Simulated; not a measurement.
# Cr_B (0) in a 64-atom cell of BP (F-43m), part 2 of 2

Aim: the structure, spin and electronic states of Cr_B in BP (F-43m) with charge 0. The model is a cell of 64 host atoms with 1 B taken out and 1 Cr put in.

Plane-wave PAW DFT, HSE06; relaxation and single points of a defect supercell.

So far: Set-up; Relaxation, HSE06.

In doubt: the hybrid run may have settled on a false gap or state (step 2), so the values of those runs are not to be relied on; a hybrid run on one k-point (steps 2, 3), which bears on gaps, levels and energies.

## 2. Relaxation, HSE06 (continued)

Level of this step: plane-wave PAW DFT, HSE06; relaxation of all atoms of a defect supercell.

The steps of the relaxation:

```csv
step,energy less that of the first step (eV),largest force component (eV/Å)
1,0.0000,5.1940
2,-3.9594,1.7281
3,-4.4662,0.8462
4,-4.6195,0.2524
5,-4.6339,0.2075
6,-4.6514,0.1089
7,-4.6609,0.1134
8,-4.6678,0.0381
9,-4.6685,0.0245
10,-4.6686,0.0190
11,-4.6687,0.0012
12,-4.6687,0.0012
```

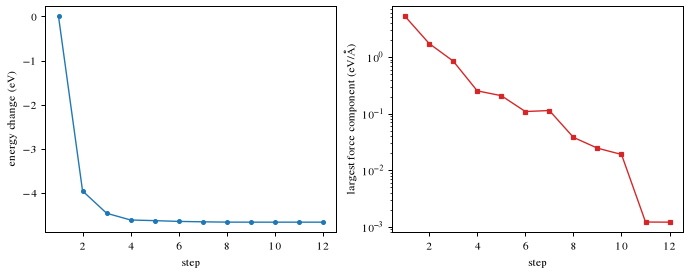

Energy and largest force along the relaxation.

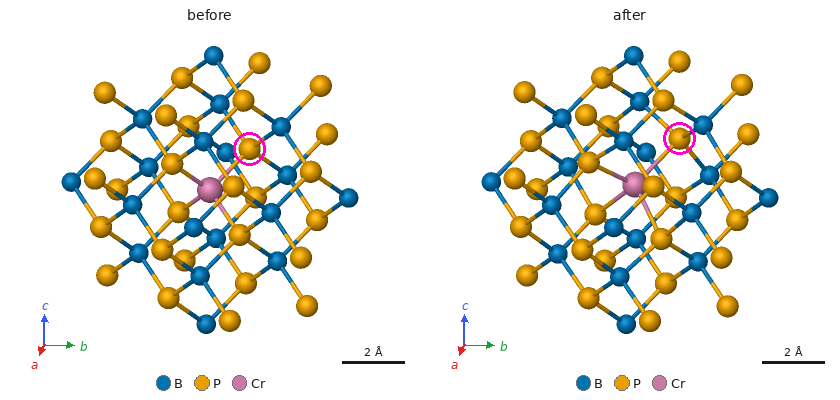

Before and after: the atoms that start within 5 Å of the centre. P31, which moves most, is ringed if it is among them.

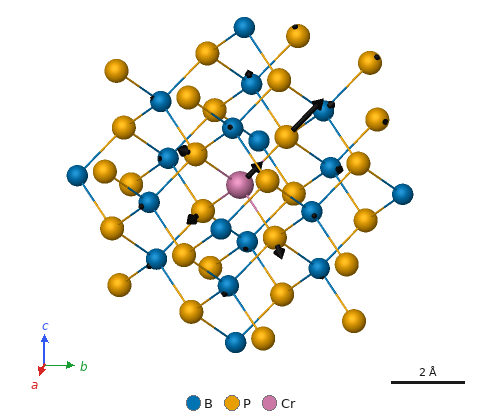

Displacements in the relaxation from the typed sites near the centre, exaggerated, the mean shift taken out; the longest in the cell stands for 0.48 Å.

The atoms that moved most (Å, from the sites as typed, ahead of the random displacement, the mean shift of all atoms taken out):

```csv
atom,dx,dy,dz,length
P31,-0.278,0.278,-0.278,0.481
Cr57,-0.140,0.140,-0.140,0.242
P53,0.111,-0.111,-0.061,0.169
P8,-0.061,-0.111,0.111,0.169
P46,0.111,0.061,0.111,0.169
B58,0.028,0.059,-0.059,0.088
B28,-0.059,-0.028,-0.059,0.087
B27,-0.059,0.059,0.028,0.087
```

The largest force component ends at 0.0012 eV/Å, within the tolerance of 0.01 eV/Å. The energy fell by 4.67 eV, counted from the randomly displaced start.

Neighbours of Cr57 at the end:

```csv
atom,distance (Å)
P31,2.196
P8,2.218
P46,2.218
P53,2.218
B28,3.086
B27,3.086
B58,3.086
B19,3.233
B12,3.233
B60,3.233
B59,3.233
B50,3.233
B42,3.233
```

## 3. Single point

This run also reports how far each state near the gap is spread, and the spin density at the nuclei.

The input, q0_M3.point/input.yaml:

```yaml
crystal:
  checkpoint: "../q0_M3.relax_smeared.run"
  host: checkpoint
basis:
  ecutwfc: 420
  xc_grid: 2
hamiltonian:
  xc: hse06
kpoints:
  mp_grid: { grid: [1, 1, 1] }
magnetization:
  spin_polarized: true
  initial_magnetization: 3
  spin_locking: { lock_magnetization: hard }
scf:
  occupations: { method: fermi_dirac, width: 0.01 }
  max_iter: 80
output:
  forces: true
  eigenvalues: true
  charged_corrections:
    epsilon: 9.3
    static_epsilon: 9.45
    defect_position: [0.5, 0.5, 0.5]
  eigenstates: { localisation: true }
  populations: true
  efg: {}
  write_density: true
  write_potential: true
  volumetric_format: npy
checkpoint:
  read: "../q0_M3.relax_smeared.run"
  write: "../q0_M3.point.run"
  compress: false
  write_wavefunctions: false
  write_every: 100000
```

On the command line:

```bash
$ dft run input.yaml --threads 4 --pin off --max-ram 11304MiB --backend cpu --events-out ev --progress --plain --runs-dir out
```

Numbers of over 12 decimals in the logs are rounded to 6 here.

What it wrote:

```text
[...]
Warning: the structure is left as typed, atoms and lattice, because the structure lies near a more symmetric one, of 6 operations (crystal.symmetry.tolerance = 1.0e-5, fractional), and moving it onto that would take the farthest atom 1.00 tolerances from [...]
crystal.checkpoint: the structure is that of <dir>, a `relax` run, at its step 12: its result, under hse06 at a charge of 0 e; 64 atoms read, 1 with a starting moment; crystal.structure_sha256 for this input is
[...]
Crystal: 64 atoms, lattice volume = 738.856 Å³
Basis set: ecut = 420 eV, 14411 PW (Γ), exchange–correlation on 128×128×128 points (8 copies of the dense FFT grid, shifted against one another)
Bands: 199, of which v1, the nominal top of the filled ones, is band 134 counted from 1 (133 counted from 0)
Symmetry: 1 space group operations
[...]
k-points: 1
[...]
Stability of the state it starts from, as read at its close in the collinear treatment: not read, because the functional holds exact exchange (a hybrid, or Hartree-Fock), whose exchange loop this test does not read (fock_operator); its run was given moments
[...]
Frozen-core exchange: fock
[...]
SCF iter   2: F=-32431.409230 eV  HF=-32431.409230 eV  |F-HF|=2.76e-10  |Δ(HF+E_count)|=  1.46e-11  Δρ=8.79e-8 (↑5.56e-8 ↓8.79e-8)  dr2=2.88e-10  dr2_m=4.74e-12  M=3.000 μB ∫|m|=3.949 μB  ethr=5.03e-12 (applied; sched 1.00e-12)  ⟨swp⟩=2.0  Hψ=665  notcnv=0
SCF 1 converged in 2 iterations: F = -32431.409230 eV  dr2 = 2.88e-10
[...]
hybrid outer 1: dexx = +2.285e-11 eV, tail = 6.37e-10 eV
[...]
SCF iter   1: F=—  HF=-32431.409230 eV  |F-HF|=—  |Δ(HF+E_count)|=         —  Δρ=1.18e-7 (↑1.17e-7 ↓1.18e-7)  dr2=7.23e-10  dr2_m=3.22e-12  M=3.000 μB ∫|m|=3.949 μB  β_m=0.30  ethr=6.95e-12 (applied; sched 1.19e-12)  ⟨swp⟩=11.5  Hψ=916  notcnv=0
[...]
SCF iter   3: F=-32431.409230 eV  HF=-32431.409230 eV  |F-HF|=2.91e-11  |Δ(HF+E_count)|=  1.06e-10  Δρ=6.27e-8 (↑6.27e-8 ↓1.64e-8)  dr2=3.44e-11  dr2_m=9.91e-12  M=3.000 μB ∫|m|=3.949 μB  ethr=5.03e-12 (applied; sched 1.00e-12)  ⟨swp⟩=2.0  Hψ=665  notcnv=0
SCF 2 converged in 3 iterations: F = -32431.409230 eV  dr2 = 3.44e-11
[...]
Magnetization: 3.0000 μB (135.0000 up, 132.0000 down)
Absolute magnetization: 3.9584 μB (∫|ρ↑−ρ↓|, with the PAW one-centre terms)
[...]
Per-site moments (μB) at R_I (Å): [(1.2030033078734164e-5, 0.807953), (-0.000256205, 0.806163), (2.731434049180379e-5, 0.806260), [... 61 left out ...]
Free energy (F): -32431.409230 eV
[...]
Internal energy: -32431.409230 eV  (E = F + TS)
E sigma→0 (E₀):  -32431.409230 eV
Fermi energy:    10.615605 (↑ 10.687255, ↓ 10.186851) eV
[...]
--- Forces (eV/Å), atoms counted from 1 ---
  atom   1  B      0.00010243     0.00005703     0.00010647
  atom   2  B     -0.00029983     0.00012923    -0.00008875
  [... 5 atoms left out ...]
  atom   8  P      0.00007275     0.00011043    -0.00029935
  [... 10 atoms left out ...]
  atom  19  B     -0.00037226     0.00047601     0.00050019
  [... 11 atoms left out ...]
  atom  31  P     -0.00028462     0.00010071     0.00031880
  [... 10 atoms left out ...]
  atom  42  B      0.00021009    -0.00031214    -0.00082981
  [... 3 atoms left out ...]
  atom  46  P     -0.00032639    -0.00093340    -0.00019573
  [... 3 atoms left out ...]
  atom  50  B      0.00040917     0.00081114     0.00002011
  [... 2 atoms left out ...]
  atom  53  P     -0.00056935     0.00047043     0.00121116
  [... 3 atoms left out ...]
  atom  57  Cr     0.00021273     0.00019965    -0.00022537
  [... 1 atom left out ...]
  atom  59  B     -0.00053754    -0.00023516     0.00036885
  atom  60  B     -0.00051410    -0.00043182     0.00008189
  [... 4 atoms left out ...]
  max |Σ_I F_I| component: 1.56e-6 eV/Å
--- PAW observables at the nuclei: V_zz in 10²¹ V/m², potentials from the cell's mean, atoms counted from 1 ---
  [... 14 lines on atoms farther from the defect left out ...]
  atom   8  P  V_zz =    -3.324442   η = 0.3723   by run symmetry: allowed
            electrostatic potential = -1496.319863 V   contact ρ = 15997.578437 e/Å³   contact ρ_s (e/Å³): all electrons -0.826714, valence -0.787997
  [... 20 lines on atoms farther from the defect left out ...]
  atom  19  B  V_zz =    +0.110773   η = 0.4575   by run symmetry: allowed
[...]
atom  31  P  V_zz =    -9.414899   η = 0.0002   by run symmetry: allowed
[...]
atom  42  B  V_zz =    +0.110671   η = 0.4568   by run symmetry: allowed
[...]
atom  46  P  V_zz =    -3.321938   η = 0.3720   by run symmetry: allowed
[...]
atom  50  B  V_zz =    +0.110714   η = 0.4575   by run symmetry: allowed
[...]
atom  53  P  V_zz =    -3.322135   η = 0.3721   by run symmetry: allowed
[...]
atom  57  Cr V_zz =   -11.510341   η = 0.0001   by run symmetry: allowed
[...]
atom  59  B  V_zz =    +0.110686   η = 0.4562   by run symmetry: allowed
[...]
atom  60  B  V_zz =    +0.110729   η = 0.4564   by run symmetry: allowed
[...]
--- Band table (eV) ---
[...]
--- Löwdin populations: 64 sites ---
  site symbol       q [e]    m [muB]
     0      B      3.6941     0.0013
     1      B      3.6984    -0.0006
  [... 5 atoms left out ...]
     7      P      4.4877    -0.1371
  [... 10 atoms left out ...]
    18      B      3.7048     0.0171
  [... 11 atoms left out ...]
    30      P      4.6657     0.1025
  [... 10 atoms left out ...]
    41      B      3.7048     0.0171
  [... 3 atoms left out ...]
    45      P      4.4876    -0.1371
  [... 3 atoms left out ...]
    49      B      3.7048     0.0171
  [... 2 atoms left out ...]
    52      P      4.4876    -0.1371
  [... 3 atoms left out ...]
    56     Cr     13.4664     3.0156
  [... 1 atom left out ...]
    58      B      3.7048     0.0171
    59      B      3.7048     0.0171
  [... 4 atoms left out ...]
  spilling = 0.007989 (of n_electrons = 267.000000)
```

Elapsed: 1.8 min, on 4 threads of Arm Neoverse V1, shared host; peak memory 1.8 GiB; 6.6 min of CPU time.

In the SCF lines HF is the Harris–Foulkes energy and dr2 the Hartree energy of the density residual, in eV; the loop may stop once dr2 is under the threshold and the program's other checks hold. Hψ counts applications of the Hamiltonian.

States next to the filling edge at the first k-point, on the run's own zero (eigenstates.tsv). The participation number counts the atoms that a state is spread over, of 64; bands count from 0.

```csv
spin,band,energy (eV),occupation,participation,largest share on,share
down,126,7.765,1.00,14.4,P8,0.17
down,127,7.765,1.00,14.4,P53,0.16
down,128,8.234,1.00,12.6,P31,0.23
down,129,9.146,1.00,56.5,Cr57,0.06
down,130,9.146,1.00,56.5,Cr57,0.06
down,131,9.238,1.00,43.6,Cr57,0.09
down,132,11.143,0.00,35.1,Cr57,0.12
down,133,11.143,0.00,35.1,Cr57,0.12
down,134,11.372,0.00,54.5,Cr57,0.06
down,135,11.506,0.00,56.9,Cr57,0.05
down,136,11.506,0.00,56.9,Cr57,0.05
up,129,7.669,1.00,8.4,Cr57,0.32
up,130,7.669,1.00,8.4,Cr57,0.32
up,131,8.755,1.00,42.2,Cr57,0.09
up,132,8.987,1.00,52.4,Cr57,0.07
up,133,8.987,1.00,52.4,Cr57,0.07
up,134,10.095,1.00,13.3,P31,0.18
up,135,11.286,0.00,22.9,Cr57,0.16
up,136,11.286,0.00,22.9,Cr57,0.16
up,137,11.460,0.00,55.6,Cr57,0.03
up,138,11.460,0.00,55.6,Cr57,0.03
up,139,11.476,0.00,56.9,P39,0.03
```

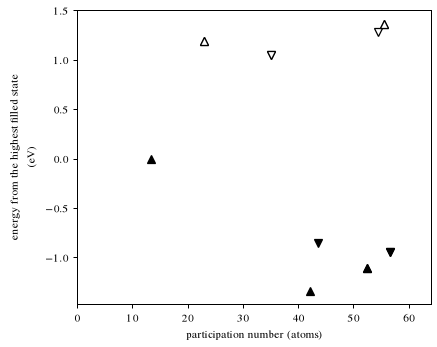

States next to the filling edge at the first k-point: energy against spread. Filled marks are occupied, open marks empty; triangles up and down are the spins.

Under HSE06 at the zone centre alone, the highest filled state is spin up, spread over 13 of 64 atoms, and the lowest empty one, 1.05 eV above it, is spin down, spread over 35 of 64 atoms.

Löwdin populations of the atoms near the centre, and their excess over far atoms of the same element, which can also hold differences between inequivalent host sites (the log counts sites from 0):

```csv
atom,distance from the centre (Å),electrons,excess
Cr57,0.24,13.466,-
P53,2.12,4.488,0.262
P46,2.12,4.488,0.262
P8,2.12,4.488,0.263
P31,2.44,4.666,0.441
B60,3.22,3.705,0.001
B59,3.22,3.705,0.001
B50,3.22,3.705,0.001
```

The largest moments in the atoms' spheres: Cr57 2.38, P53 -0.04, P46 -0.04, P8 -0.04, B34 0.02, B44 0.02 μB.

Isotropic hyperfine couplings from the contact spin densities (Fermi contact term with core polarisation, no dipolar part), the largest:

```csv
atom,isotope,distance from the centre (Å),contact spin density (e/Å³),A (MHz)
P46,31P,2.12,-0.827,-74.0
P8,31P,2.12,-0.827,-74.0
P53,31P,2.12,-0.827,-74.0
Cr57,53Cr,0.24,-1.71,21.3
P32,31P,4.96,0.183,16.4
P29,31P,4.96,0.183,16.4
P30,31P,4.96,0.183,16.4
P7,31P,4.95,0.102,9.1
P47,31P,4.94,0.102,9.1
P55,31P,4.94,0.102,9.1
```

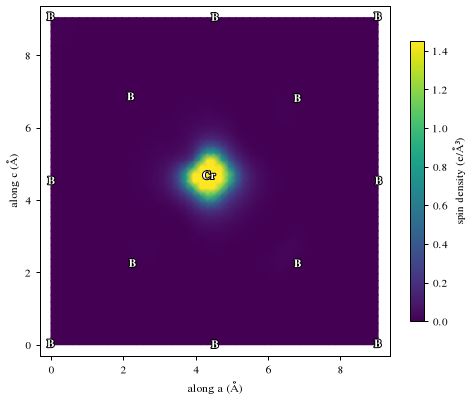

Spin density in the ac plane at fractional y = 0.500, through the centre, with atoms of B and Cr within 0.45 Å of it.

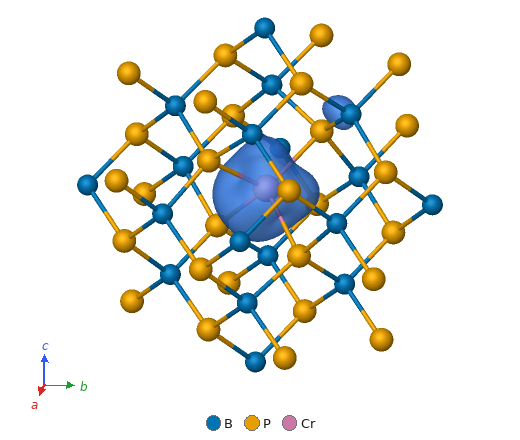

Surface of spin density = 0.049 e/Å³, which holds about 70 % of the integral of its size. Atoms within 5.5 Å of the centre are drawn.

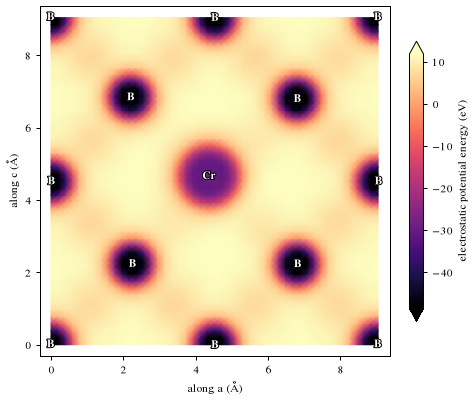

Electrostatic potential energy in the ac plane at fractional y = 0.500, through the centre, with atoms of B and Cr within 0.45 Å of it. With pseudopotentials it is smooth inside the atoms' cores, unlike the true potential.

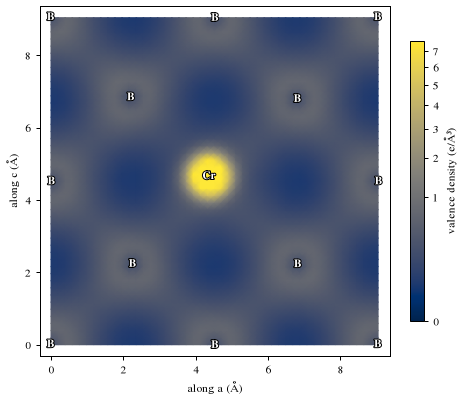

Valence density in the ac plane at fractional y = 0.500, through the centre, with atoms of B and Cr within 0.45 Å of it. It is the smooth field of the valence electrons, not physical close to the nuclei. The colour scale is stretched toward low values.

From the caveats of place-levels on the HSE06 run of this state at the zone centre alone, each cut to its opening words:

- charge 0 (3 μB): its only k-point is the zone centre, where a defect's energies can be off by tenths of an eV or more
- charge 0 (3 μB): its displacements don't fall off away from the defect: farther atoms stand 0.018 Å off the host's places
- charge 0 (3 μB): flagged: stability check not made

## 4. Summary of results

| Property | Result |
| --- | --- |
| charge | 0 |
| total moment | 3.00 μB, locked in the input |
| energy over the lowest state of this charge, uncorrected | 0.04 eV |
| energy gained in the first finished relaxation of this state as set up | 4.67 eV, from the randomly displaced start |
| largest displacement from the ideal sites | 0.48 Å |
| neighbours of Cr57 | P 2.20, P 2.22, P 2.22, P 2.22, B 3.09, B 3.09, B 3.09 Å |
| move of Cr57 off its site | 0.24 Å |
| highest filled state at the first k-point | spin up, spread over 13 of 64 atoms |
| lowest empty state at the first k-point | 1.05 eV above it, spin down, spread over 35 of 64 atoms |
| largest moment in an atom's sphere | 2.38 μB on Cr57 |
| largest contact hyperfine coupling | -74 MHz (31P, P46) |

At charge 0 the cell relaxes by 4.67 eV from its start (a figure that depends in part on that start) in its first finished relaxation; after the last one (HSE06) atoms stand up to 0.48 Å from the ideal sites; at the first k-point the highest filled state is spread over 13 of 64 atoms and the lowest empty one lies 1.05 eV above it. place-levels (HSE06) holds charge 0 at 1 μB (lowest) and 3 μB (0.04 eV over the lowest). Another run of this charge, with another spin or start, lies 0.04 eV lower under HSE06 at the zone centre alone, a margin that sampling or further relaxation can turn. The energy fell by 4.669 eV from the randomly displaced start; against the sites as typed, P31 ends farthest off, by 0.48 Å, once the mean shift is taken out. Limits: sampling at the zone centre alone can move energies of charged and open-shell states by tenths of an eV or more in cells of this size.

[Logs are printed without paths, hosts, clocks, repeated set-up lines and the standing remarks that a program may print on its own settings, such as how far it seeks lower states.]

[Hosts, paths, dates, database ids (printed as entryN), source tags and the programs' standing remarks are cut or masked in the printed files.]

[A defect's name tells the site on which it was built; relaxed atoms can leave that site.]

[For some hosts the program warned that the k-mesh of the response run may be too coarse for force constants and the static dielectric constant; such warnings are not shown here.]
